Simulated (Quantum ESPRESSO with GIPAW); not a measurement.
# Strain and magnetic shielding in LiAlH₄

LiAlH₄ (space group I4₁/a, No. 88). Shieldings were computed by the GIPAW method with PBEsol in Quantum ESPRESSO, with the atoms relaxed in each cell. The cell was strained equally along all axes, from −2.0 to 2.0 %. Lines are parabolas through the points.

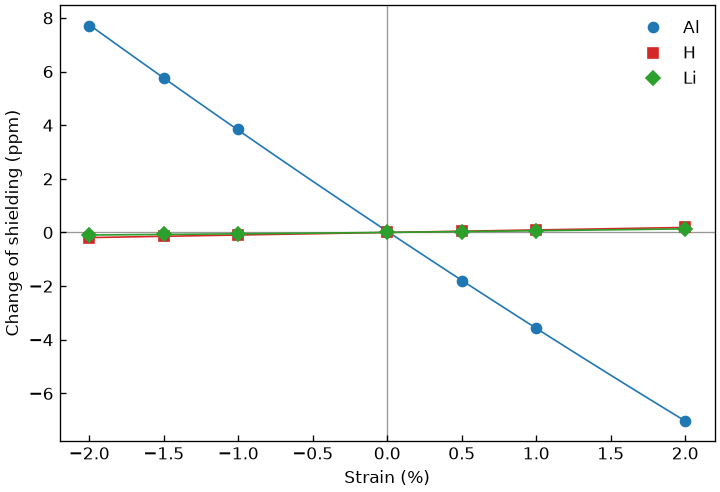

Al moves most, by −3.7 ppm for 1 % of strain near zero. Less shielding means a higher shift, so its line moves to the left in the spectrum as the crystal is stretched. Zero strain is the given cell, which needn't be this functional's own rest cell. NMR of LiAlH₄ has been measured on another structure (P2₁/c).

Wall times in the study that this comes from, which may hold more runs than are used here (PBEsol, LiAlH4, 12 atoms, k-mesh 6×6×6, cutoff 55 Ry), all on 4 MPI ranks of Arm Neoverse V1, shared host:

| program | run | runs | wall time |
| --- | --- | --- | --- |
| Quantum ESPRESSO's pw.x | SCF | 7 | 30 to 34 s each |
| Quantum ESPRESSO's gipaw.x | NMR shieldings | 7 | 6.8 to 7.4 min each |

Each time is that of one step. Some steps read the files of earlier runs, which need not all be listed here.

[This study's Quantum ESPRESSO runs used a patched development version (8.0dev).]
